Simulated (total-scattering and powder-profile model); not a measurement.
# Ti₂CuS₄: the same powder, randomly packed and textured

Ti₂CuS₄ (space group Fd3̄m, No. 227); a = 10.006 Å. The lines were simulated for Cu Kα₁ and Kα₂ radiation, once for crystallites that point in all directions alike and once for a sample with a preferred orientation. Lines that stand closer than their width are drawn as one, and each pattern is scaled to its own strongest.

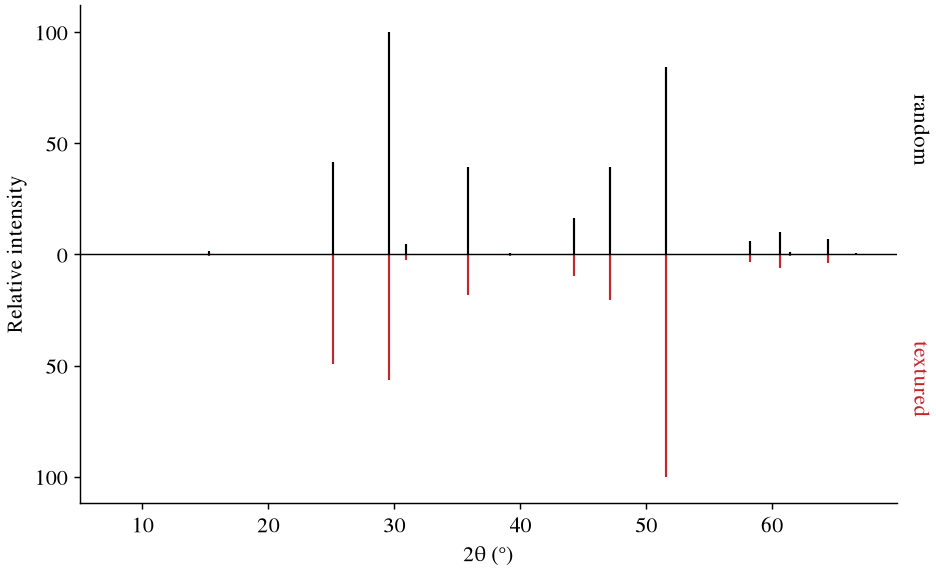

(311) at 29.6° changes most, from 100 % to 56 % of the strongest peak. The texture follows the March–Dollase function with parameter 0.5, under 1: crystallites lie mostly with (110) planes parallel to the sample's surface, as plates do, and reflections of planes near to them gain.
